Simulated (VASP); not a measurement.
# FeS₂: density of states

Marcasite (FeS₂) in the orthorhombic space group Pnnm, with a = 4.350 Å, b = 5.318 Å and c = 3.332 Å. An LDA+U calculation with U = 4 eV on Fe d in VASP (9 × 8 × 12 k-points). The cell was relaxed with LDA+U. Zero is the top of the valence band.

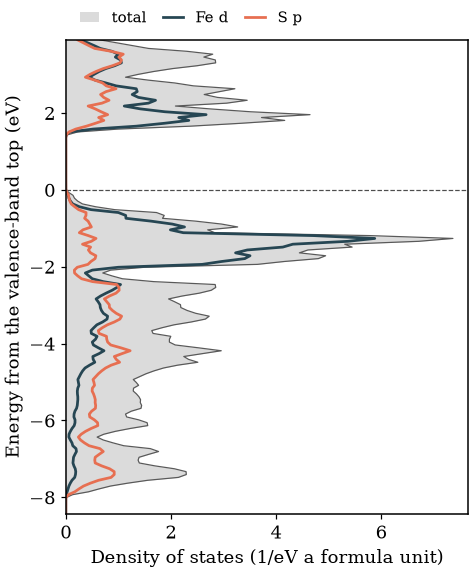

## Exercises

1. How wide is the gap?
2. What is the uppermost eV of filled states made of?
3. What makes up the first eV above the gap?

## Answers

1. 1.41 eV on this mesh, 1.37 eV along a band path.
2. Mostly Fe d (about 60 %), then S p (20 %).
3. Mostly Fe d (about 55 %), then S p (20 %).

Gaps from LDA+U hang on the choice of U and are often still too small. The curves by orbital and the shares of the total count only what lies inside spheres round the atoms; the rest lies between them. FeS₂ is reported in other crystal structures too.

The run (VASP, SCF and DOS, LDA+U, spin-polarised, FeS2, 6 atoms, k-mesh 9×8×12, cutoff 400 eV) took 3.1 min on 8 MPI ranks of AMD EPYC 7R43 (Zen 3), shared host.
